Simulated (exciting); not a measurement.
# X-ray absorption near the S K edge of BeS from the Bethe–Salpeter equation

BeS in the cubic space group F4̄3m, a = 4.850 Å. The absorbing S atom has four Be at 2.10 Å as nearest neighbours. The all-electron program exciting solved the Bethe–Salpeter equation for the S K edge on PBEsol bands, with 13 empty bands on 6 × 6 × 6 k-points and a Lorentzian half width of 0.45 eV. The curves differ in how much of the interaction between the excited electron and the core hole they keep.

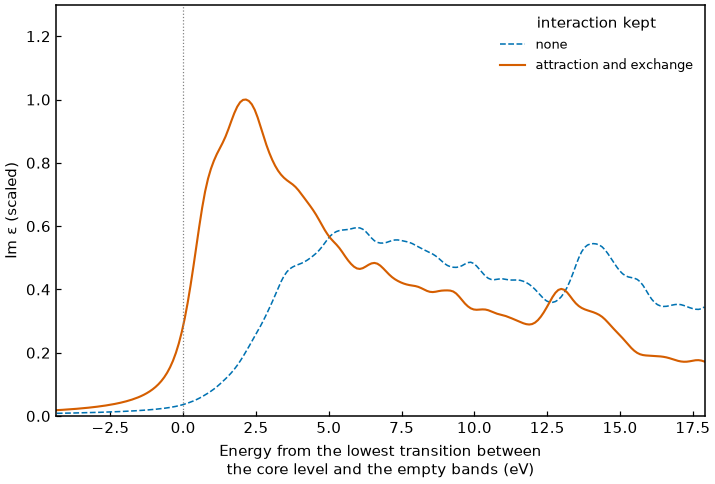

In the range drawn the curve without any interaction is highest at 6.0 and 7.3 eV, the one with the full interaction at 2.1 eV. Of the absorption drawn, the part below 3 eV rises from 7 to 32 %: the attraction between the electron and the hole moves weight down. The first bright line lies within 0.1 eV of the plot's zero. On 216 k-points such energies aren't converged. Leaving out the exchange part of the interaction changes the curve by at most 1 % of its height. The computed onset is no measured edge energy, so only energy differences are shown.

Measured cost of this study's runs, whether or not they are used above (exciting, PBEsol, LAPW, BeS, 2 atoms), on shared hosts:

| run | k-mesh | empty bands | hardware | runs | wall time |
| --- | --- | --- | --- | --- | --- |
| SCF | 5×5×5 | – | 2 MPI ranks of Arm Neoverse V1 | 2 | 12 to 14 s each |
| core-level BSE | 6×6×6 | 13 | 2 MPI ranks of Arm Neoverse V1 | 1 | 32 min |
| independent-particle core spectrum, from stored matrix elements | 6×6×6 | 13 | 2 threads of Arm Neoverse V1 | 1 | 1.5 s |
| core-level BSE without exchange, from stored matrix elements | 6×6×6 | 13 | 2 threads of Arm Neoverse V1 | 1 | 2.6 min |

Each time is that of one step. Some steps read the files of earlier runs, which need not all be listed here.
